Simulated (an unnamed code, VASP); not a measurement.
# Cross-check of GaAs between VASP and the unnamed code

Wanted: the spread between two codes on one cell, functional and k mesh.

Method: plane waves, with VASP 6.6.1 beside it; relaxation of cell and atoms at PBEsol, in the unnamed code.

## (1) The structure

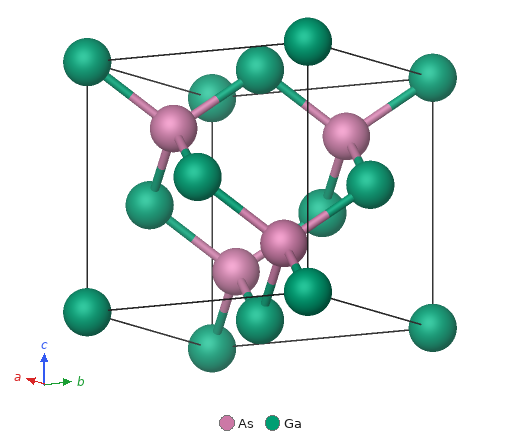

Start, viewed from a free direction; arsenic pink, gallium teal. This picture shows the conventional cell, with its axes. Bonds to atoms that aren't drawn are left out. Some periodic images of atoms are drawn too.

## (2) VASP: relaxation of cell and atoms, PBEsol

The relaxed volume is the usual yardstick between codes: its relative difference is about their pressure difference at one cell divided by the bulk modulus.

Lines of VASP's logs that name or quote its potential files are left out.

INCAR reads:

```
SYSTEM = GaAs
PREC = Accurate
ENCUT = 450
EDIFF = 1E-06
NELM = 100
ISMEAR = 0
SIGMA = 0.03
LREAL = .FALSE.
ALGO = Normal
GGA = PS
NBANDS = 15
LORBIT = 11
LWAVE = .FALSE.
LCHARG = .FALSE.
KPAR = 2
IBRION = 2
NSW = 50
ISIF = 3
EDIFFG = -0.01
```

POSCAR reads:

```
GaAs
1.0
    0.0000000000      2.8268500000      2.8268500000
    2.8268500000      0.0000000000      2.8268500000
    2.8268500000      2.8268500000      0.0000000000
As Ga
1 1
Direct
    0.7500000000      0.7500000000      0.7500000000
    0.0000000000      0.0000000000      0.0000000000
```

KPOINTS reads:

```
Automatic mesh
0
Gamma
6 6 6
0 0 0
```

The projector-augmented-wave data sets are As and Ga_d (PBE family, release 64).

Started as:

```bash
> mpirun -np 2 vasp_std
```

Numbers of over 12 decimals in the logs are rounded to 6 here.

What it wrote:

```text
[banner, memory and clock lines left out]
running    2 mpi-ranks, on    1 nodes
 distrk:  each k-point on    1 cores,    2 groups
 distr:  one band on    1 cores,    1 groups

 POSCAR found type information on POSCAR AsGa
 POSCAR found :  2 types and       2 ions
|                                                                             |
|               ----> ADVICE to this user running VASP <----                  |
|                                                                             |
|     You enforced a specific xc type in the INCAR file but a different       |
|     [... a line on the potential file left out ...]
|     I HOPE YOU KNOW WHAT YOU ARE DOING!                                     |
|                                                                             |

 LDA part: xc-table for (Slater+PW92), standard interpolation
 POSCAR, INCAR and KPOINTS ok, starting setup
 FFT: planning ... GRIDC
 FFT: planning ... GRID_SOFT
 FFT: planning ... GRID
 WAVECAR not read
 entering main loop
       N       E                     dE             d eps       ncg     rms          rms(c)
DAV:   1     0.782743773863E+02    0.78274E+02   -0.85720E+03   496   0.152E+03
DAV:   2    -0.316386536434E+01   -0.81438E+02   -0.77970E+02   550   0.300E+02
DAV:   3    -0.917312961890E+01   -0.60093E+01   -0.59869E+01   578   0.659E+01
DAV:   4    -0.926893086248E+01   -0.95801E-01   -0.95786E-01   564   0.947E+00
DAV:   5    -0.927031077110E+01   -0.13799E-02   -0.13799E-02   592   0.101E+00    0.295E+00
DAV:   6    -0.909885128546E+01    0.17146E+00   -0.24194E-01   726   0.981E+00    0.174E+00
DAV:   7    -0.906622975856E+01    0.32622E-01   -0.62677E-02   703   0.219E+00    0.540E-01
DAV:   8    -0.906441442157E+01    0.18153E-02   -0.98649E-03   613   0.120E+00    0.103E-01
DAV:   9    -0.906458851168E+01   -0.17409E-03   -0.73148E-04   589   0.352E-01    0.432E-02
DAV:  10    -0.906462205977E+01   -0.33548E-04   -0.53560E-05   678   0.756E-02    0.233E-02
DAV:  11    -0.906464404601E+01   -0.21986E-04   -0.26043E-05   522   0.545E-02    0.257E-03
DAV:  12    -0.906464403764E+01    0.83733E-08   -0.90589E-07   506   0.157E-02
   1 F= -.90646440E+01 E0= -.90646440E+01  d E =-.906464E+01
 curvature:   0.00 expect dE= 0.000E+00 dE for cont linesearch  0.000E+00
 trial: gam= 0.00000 g(F)=  0.876E-46 g(S)=  0.341E-03 ort = 0.000E+00 (trialstep = 0.100E+01)
 search vector abs. value=  0.341E-03
 bond charge predicted
       N       E                     dE             d eps       ncg     rms          rms(c)
DAV:   1    -0.906853668195E+01   -0.38926E-02   -0.47201E-02   599   0.403E+00    0.354E-01
DAV:   2    -0.906556945677E+01    0.29672E-02   -0.48844E-03   599   0.151E+00    0.162E-01
DAV:   3    -0.906481868085E+01    0.75078E-03   -0.80965E-04   606   0.539E-01    0.354E-02
DAV:   4    -0.906474904378E+01    0.69637E-04   -0.79169E-05   560   0.120E-01    0.124E-02
DAV:   5    -0.906473824039E+01    0.10803E-04   -0.60744E-06   585   0.329E-02    0.270E-03
DAV:   6    -0.906473810692E+01    0.13347E-06   -0.33388E-07   275   0.801E-03
   2 F= -.90647381E+01 E0= -.90647381E+01  d E =-.940693E-04
 trial-energy change:   -0.000094  1 .order   -0.000068   -0.000341    0.000205
 step:   0.6860(harm=  0.6249)  dis= 0.00000  next Energy=    -9.064769 (dE=-0.125E-03)
 bond charge predicted
       N       E                     dE             d eps       ncg     rms          rms(c)
DAV:   1    -0.906513565486E+01   -0.39741E-03   -0.46118E-03   613   0.125E+00    0.112E-01
DAV:   2    -0.906484159692E+01    0.29406E-03   -0.48785E-04   599   0.487E-01    0.509E-02
DAV:   3    -0.906476898491E+01    0.72612E-04   -0.77536E-05   606   0.167E-01    0.113E-02
DAV:   4    -0.906476255803E+01    0.64269E-05   -0.76031E-06   537   0.363E-02    0.392E-03
DAV:   5    -0.906476169520E+01    0.86283E-06   -0.55268E-07   261   0.104E-02
   3 F= -.90647617E+01 E0= -.90647617E+01  d E =-.117658E-03
 curvature:  -0.30 expect dE=-0.273E-05 dE for cont linesearch -0.273E-05
 trial: gam=-0.13583 g(F)=  0.166E-46 g(S)=  0.897E-05 ort = 0.553E-04 (trialstep = 0.937E+00)
 search vector abs. value=  0.236E-06
 reached required accuracy - stopping structural energy minimisation
```

From OUTCAR (step 2):

```text
ion  position               nearest neighbor table
   1  0.750  0.750  0.750-   2 2.45   2 2.45   2 2.45   2 2.45
   2  0.000  0.000  0.000-   1 2.45   1 2.45   1 2.45   1 2.45

  LATTYP: Found a face centered cubic cell.
 ALAT       =     5.6537000000

 Subroutine GETGRP returns: Found 24 space group operations
 (whereof 24 operations were pure point group operations)

The static configuration has the point symmetry T_d .

 Found     16 irreducible k-points:

   k-points           NKPTS =     16   k-points in BZ     NKDIM =     16   number of bands    NBANDS=     15

   dimension x,y,z NGX =    28 NGY =   28 NGZ =   28
   dimension x,y,z NGXF=    56 NGYF=   56 NGZF=   56

   ENCUT  =  450.0 eV  33.07 Ry    5.75 a.u.   6.91  6.91  6.91*2*pi/ulx,y,z

   NELECT =      18.0000    total number of electrons

 k-points in reciprocal lattice and weights: Automatic mesh
   0.00000000  0.00000000  0.00000000       0.005
   0.16666667  0.00000000  0.00000000       0.037
   0.33333333  0.00000000  0.00000000       0.037
   0.50000000  0.00000000  0.00000000       0.019
   0.16666667  0.16666667  0.00000000       0.028
   0.33333333  0.16666667  0.00000000       0.111
   0.50000000  0.16666667  0.00000000       0.111
  -0.33333333  0.16666667  0.00000000       0.111
  -0.16666667  0.16666667  0.00000000       0.056
[...]
-0.33333333  0.33333333  0.16666667       0.111
  -0.33333333  0.50000000  0.16666667       0.056

 average (electrostatic) potential at core
       1 -50.2233       2 -66.2576

 E-fermi :   3.9116

 k-point     1 :       0.0000    0.0000    0.0000
  band No.  band energies     occupation
    ...
      5     -10.9206      2.00000
      6      -8.9473      2.00000
      7       3.7819      2.00000
      8       3.7819      2.00000
      9       3.7819      2.00000
     10       4.2085      0.00000
     11       7.4629      0.00000
     12       7.4630      0.00000
     13       7.4630      0.00000
     14      11.1567      0.00000
    ...

 k-point     2 :       0.1667    0.0000    0.0000
  band No.  band energies     occupation
    ...
      5     -10.9208      2.00000
      6      -8.6265      2.00000
      7       1.0422      2.00000
      8       3.3990      2.00000
      9       3.3990      2.00000
     10       5.3431      0.00000
     11       8.0108      0.00000
     12       8.0109      0.00000
     13       8.3827      0.00000
     14      12.5372      0.00000
    ...

 k-point     3 :       0.3333    0.0000    0.0000
  band No.  band energies     occupation
    ...
      5     -10.9190      2.00000
      6      -7.7978      2.00000
      7      -1.6232      2.00000
      8       2.8520      2.00000
      9       2.8520      2.00000
     10       4.9142      0.00000
     11       8.4222      0.00000
     12       8.4222      0.00000
     13      10.9121      0.00000
     14      12.3580      0.00000
    ...

  Total        0.0111346      0.0111346      0.0111346     -0.0000000      0.0000000     -0.0000000
  in kB        0.3935195      0.3935195      0.3935195     -0.0000000      0.0000000     -0.0000000
  external PRESSURE =       0.3935195 kB  Pullay stress =       0.0000000 kB

  energy-cutoff  :      450.00
  volume of cell :       45.33
      direct lattice vectors                 reciprocal lattice vectors
     0.000000000  2.830062925  2.830062925    -0.176674517  0.176674517  0.176674517
     2.830062925  0.000000000  2.830062925     0.176674517 -0.176674517  0.176674517
     2.830062925  2.830062925  0.000000000     0.176674517  0.176674517 -0.176674517

 POSITION                                       TOTAL-FORCE (eV/Angst)
 -----------------------------------------------------------------------------------
      4.24509      4.24509      4.24509        -0.000000     -0.000000      0.000000
      0.00000      0.00000      0.00000         0.000000      0.000000     -0.000000
 -----------------------------------------------------------------------------------
    total drift:                               -0.000001     -0.000001     -0.000000

  FREE ENERGIE OF THE ION-ELECTRON SYSTEM (eV)
  ---------------------------------------------------
  free  energy   TOTEN  =        -9.0647616952 eV

  energy  without entropy=       -9.0647616952  energy(sigma->0) =       -9.06476170

 reached required accuracy - stopping structural energy minimisation

 total charge
# of ion       s       p       d       tot
------------------------------------------
    1        1.209   1.594   0.031   2.833
    2        0.880   0.802   9.994  11.676
--------------------------------------------------
tot          2.089   2.396  10.025  14.510

[... 3 further parts left out ...]
```

CONTCAR:

```
GaAs
   1.00000000000000
     0.0000000000000000    2.8300629254150551    2.8300629254150551
     2.8300629254150551    0.0000000000000000    2.8300629254150551
     2.8300629254150551    2.8300629254150551    0.0000000000000000
  As              Ga
     1     1
Direct
     0.7500000000000000    0.7500000000000000    0.7500000000000000
     0.0000000000000000    0.0000000000000000    0.0000000000000000
```

## (3) the unnamed code: relaxation of cell and atoms, PBEsol

The unnamed code runs on its default PAW (the set named soft_2) files.

The same cell, functional, mesh and smearing now go to the unnamed code, which takes its cutoff from its data sets.

input.yaml reads:

```yaml
crystal:
  lattice:
    - [0.0, 2.82685, 2.82685]
    - [2.82685, 0.0, 2.82685]
    - [2.82685, 2.82685, 0.0]
  atoms:
    - { symbol: As, position: [0.75, 0.75, 0.75] }
    - { symbol: Ga, position: [0.0, 0.0, 0.0] }
hamiltonian:
  xc: pbesol
  pseudopotentials: { kind: paw }
kpoints:
  mp_grid: { grid: [6, 6, 6] }
scf:
  occupations: { method: gaussian, width: 0.03 }
relax:
  f_tol: 0.01
  max_steps: 60
  cell: { stress_tol: 0.05 }
output:
  forces: true
  stress: true
  write_density: true
  write_potential: true
  elf: true
  volumetric_format: npy
```

Started as:

```bash
> dft run input.yaml --threads 4 --pin off --max-ram 9216MiB --backend cpu --events-out ev --progress --plain --runs-dir out
```

What it wrote:

```text
Engine: dft, aarch64-unknown-linux-gnu
Pseudopotentials: kind: paw
Pseudopotential: As, paw, valence charge 15, recommended cutoff 420 eV (normal), As.paw
Pseudopotential: Ga, paw, valence charge 13, recommended cutoff 420 eV (normal), Ga.paw
Functional definition: PBEsol
  exchange = pbesol_x
  correlation = pbesol_c
Crystal: 2 atoms, lattice volume = 45.179 Å³
Basis set: ecut = 420 eV, 893 PW (Γ), exchange–correlation on 54×54×54 points (8 copies of the dense FFT grid, shifted against one another)
Bands: 18, of which v1, the nominal top of the filled ones, is band 14 counted from 1 (13 counted from 0)
Symmetry: 24 space group operations
Space group: F-43m (ITA 216), of the structure as read, at distance tolerance 3.6e-5 Å
k-points: 16 of 216 (time reversal used)
Non-local potential: As, projectors of the file, l = 0: 2, l = 1: 2, l = 2: 3, l = 3: 1
Non-local potential: Ga, projectors of the file, l = 0: 2, l = 1: 2, l = 2: 3, l = 3: 1
PAW form: soft (Blöchl's): semilocal exchange-correlation on the pseudo side does not see the compensation charge
PAW frozen core: As, regenerated for the run's functional, and the local potential with it (the file was generated under x = pbe(κ = 0.804, μ = 0.219515), c = pbe(β = 0.066725))
PAW frozen core: Ga, regenerated for the run's functional, and the local potential with it (the file was generated under x = pbe(κ = 0.804, μ = 0.219515), c = pbe(β = 0.066725))
PAW one-centre angular grid: As, 590 points (default); XC on 64 Gauss nodes
PAW one-centre angular grid: Ga, 590 points (default); XC on 64 Gauss nodes
Initial density: superposition of atomic densities (neutral atoms: chi_scale 0, normalization atom), corrected by the library's trained network
Initial wavefunctions: pseudopotential atomic-orbital guess
Functional: x = pbesol(κ = 0.804, μ = 0.123457), c = pbesol(β = 0.046)
SCF iter   1: F=—  HF=-8556.836036 eV  |F-HF|=—  |Δ(HF+E_count)|=         —  Δρ=2.80e-3  dr2=5.85e-3  ethr=1.77e-3  ⟨swp⟩=5.9  Hψ=1330  notcnv=0
preconditioner: auto → none  [insulator: Δε(μ)=0.429 eV  Ē_g=15.398 eV  σ=0.030 eV  W_gap=1.00  n_scr=14 (ndim 8)  ℏωp=23.4 eV  f_vac=0.086  D(μ)=0.00/eV (n_scr^D=0)  ε∞_Penn≈3.3]
SCF iter   2: F=—  HF=-8556.833442 eV  |F-HF|=—  |Δ(HF+E_count)|=   2.59e-3  Δρ=9.67e-4  dr2=4.18e-4  ethr=2.09e-5  ⟨swp⟩=2.3  Hψ=590  notcnv=0
SCF iter   3: F=—  HF=-8556.833485 eV  |F-HF|=—  |Δ(HF+E_count)|=   4.26e-5  Δρ=3.72e-4  dr2=6.32e-5  ethr=1.49e-6  ⟨swp⟩=2.0  Hψ=432  notcnv=0
SCF iter   4: F=—  HF=-8556.833487 eV  |F-HF|=—  |Δ(HF+E_count)|=   2.61e-6  Δρ=1.81e-4  dr2=9.71e-6  ethr=2.26e-7  ⟨swp⟩=2.0  Hψ=432  notcnv=0
SCF iter   5: F=—  HF=-8556.833492 eV  |F-HF|=—  |Δ(HF+E_count)|=   4.86e-6  Δρ=3.25e-5  dr2=2.64e-7  ethr=3.47e-8  ⟨swp⟩=2.0  Hψ=432  notcnv=0
SCF iter   6: F=-8556.833492 eV  HF=-8556.833492 eV  |F-HF|=1.15e-9  |Δ(HF+E_count)|=   2.90e-7  Δρ=2.08e-6  dr2=1.36e-9  ethr=3.57e-10  ⟨swp⟩=7.9  Hψ=1555  notcnv=0
SCF 1 converged in 6 iterations: F = -8556.833492 eV  dr2 = 1.36e-9
  greatest PAW one-centre occupation: 0.999 electrons in one spin orbital (limit 2), on the As atom at site 0 (counted from 0), in its partial waves of l = 2
relax step   1: F+E_penalty+E_count = -8556.83349228 eV  Δ(F+E_penalty+E_count) = +0.000e0 eV  max|allowed force component| = 1.203e-16 eV/Å  Δτ_max = 0.0000 Å  P = +0.170 GPa  Ω = 45.179 Å³  (6 SCF iters, dr2 threshold 1.00e-7 eV, accepted)
[...]
relax step   2: F+E_penalty+E_count = -8556.83353180 eV  Δ(F+E_penalty+E_count) = -3.952e-5 eV  max|allowed force component| = 2.241e-17 eV/Å  Δτ_max = 0.0000 Å  P = +0.030 GPa  Ω = 45.270 Å³  energy of the carried Pulay correction = -1.696e-5 eV  (3 SCF iters, dr2 threshold 7.27e-8 eV, accepted)
[...]
relax step   3: F+E_penalty+E_count = -8556.83353862 eV  Δ(F+E_penalty+E_count) = -6.821e-6 eV  max|allowed force component| = 1.908e-17 eV/Å  Δτ_max = 0.0000 Å  P = +0.030 GPa  Ω = 45.270 Å³  stress off target by 3.04e-2 GPa  SCF on the basis re-selected at this cell (its energy is not comparable with the rows above)  (5 SCF iters)
basis re-selected at this cell: Δ(F+E_penalty+E_count) = -6.821e-6 eV, ΔP = +0.001 GPa vs the last step (what re-selecting the basis moved, of the pressure what is left beyond the Pulay correction that the steps carried, after the strain that the cell walked since its last selection, with what the two solves' SCF thresholds leave and, on support functions, any second-order correction that the steps lacked; it is no m [...]
SCF converged after 5 iterations
Free energy (F): -8556.833539 eV
Harris-Foulkes:  -8556.833539 eV  (|F-HF|=1.82e-12)
Internal energy: -8556.833539 eV  (E = F + TS)
E sigma→0 (E₀):  -8556.833539 eV
Fermi energy:    8.245152 eV
--- Per-component energies (eV) ---
  E_band       = -316.641789
  E_kinetic    = 219.437407
  E_local      = -3922.109500  (includes V_loc(G=0)·N_el)
  E_nonlocal   = -242.187455
  E_hartree    = 1973.229581
  E_xc         = -147.197434
  E_vxc        = -137.382958  (∫ρ·V_xc dr)
  E_paw        = -3742.906390  (= ΣΔE_a)
  E_vpaw       = -180.858315  (= ΣTr[D̂ρ^β])
  E_aug_tail   = -0.000138  (compensation charges beyond the density's cutoff)
  E_ewald      = -2696.929017
  E_core_change = 1.829407  (= ΣΔE_core)
  E_smearing   = -0.000000  (= −TS)
  E_closure    = -0.000000  (closes the sum)
  Σ components = -8556.833539   (vs F -8556.833539, Δ=0.00e0)
--- Forces (eV/Å), atoms counted from 1 ---
  atom   1  As     0.00000000     0.00000000    -0.00000000
  atom   2  Ga    -0.00000000    -0.00000000     0.00000000
  max |Σ_I F_I| component: 3.59e-17 eV/Å
--- Stress (GPa, compression-positive) ---
        0.030432      -0.000000      -0.000000
       -0.000000       0.030432       0.000000
       -0.000000       0.000000       0.030432
  P = ⅓ Tr σ = 0.0304 GPa (0.304 kbar)
--- Band table (eV; the first three rows and the last of 16) ---
  k-point 0: bands = [... 10 lower, -4.7067, 8.0322, 8.0322, 8.0322, 8.4558, 11.7248, 11.7248, 11.7248]
  k-point 1: bands = [... 10 lower, -4.3860, 5.2927, 7.6499, 7.6499, 9.5959, 12.2725, 12.2725, 12.6390]
  k-point 2: bands = [... 10 lower, -3.5577, 2.6287, 7.1032, 7.1032, 9.1691, 12.6836, 12.6836, 15.1647]
  k-point 15: bands = [... 10 lower, -2.1580, 1.3357, 4.6645, 4.8063, 11.2131, 11.4233, 15.0678, 15.3699]
--- Relaxed structure (2 steps of the walk, 2 accepted, 1 SCFs on fresh bases) ---
  F+E_penalty+E_count = -8556.83353862 eV   max|allowed force component| = 1.908e-17 eV/Å   (the final SCF, on the basis selected at the relaxed cell)
  cell:  # Å, volume = 45.2696 Å³
    - [0, 2.828735, 2.828735]
    - [2.828735, 0, 2.828735]
    - [2.828735, 2.828735, 0]
  atoms:
    - { symbol: As, position: [0.75, 0.75, 0.75] }
    - { symbol: Ga, position: [0, 0, 0] }
```

The job ended after 1.3 s (4 threads of Arm Neoverse V2, shared host; peak memory 0.34 GiB).

## (4) Side by side

Known differences besides the PAW data sets themselves: both relaxations stop at a tolerance, which leaves soft axes loose, and VASP keeps its plane-wave basis; the data sets hold 28 valence electrons in the unnamed code (default PAW (the set named soft_2) files) and 18 in VASP; the cutoff is 420 eV in the unnamed code and 450 eV in VASP; the unnamed code makes its cores anew for this functional, VASP keeps those of its PBE data sets; VASP leaves aspherical gradient terms in its spheres out (LASPH is not set), the unnamed code keeps them; the unnamed code adds a Pulay correction to the stress that steers its cell, VASP none. Total energies have different zeros and are not compared.

Compared:

| quantity | unnamed code | VASP | difference |
| --- | --- | --- | --- |
| volume (Å³) | 45.27 | 45.33 | -0.14 % |
| edge a after relaxation, in the typed setting (Å) | 4.000 | 4.002 | -0.05 % |

The walks stopped with 0.03 GPa left in the unnamed code and 0.04 GPa in VASP; each walk ends within a tolerance, so the volume difference is uncertain by about these residues over the bulk modulus, most in soft cells.

## (5) Outcome

```json
{"difference in volume (relaxation of cell and atoms, PBEsol)": "-0.14 %"}
```

The difference in volume is -0.14 % (relaxation of cell and atoms, PBEsol), within the 1.2 % picked in this series as the mark of a large difference, as far as the stopping tolerances let one tell. Differences of this kind measure data sets and numerical settings, not the functional's error against experiment.

[Lines on the potential files, build, host, timing and source positions are cut from VASP's logs without a mark.]

[Logs are printed without paths, hosts, clocks, repeated set-up lines and the standing remarks that a program may print on its own settings, such as how far it seeks lower states.]

[Hosts, paths, dates, database ids (printed as entryN), source tags and the programs' standing remarks are cut or masked in the printed files.]
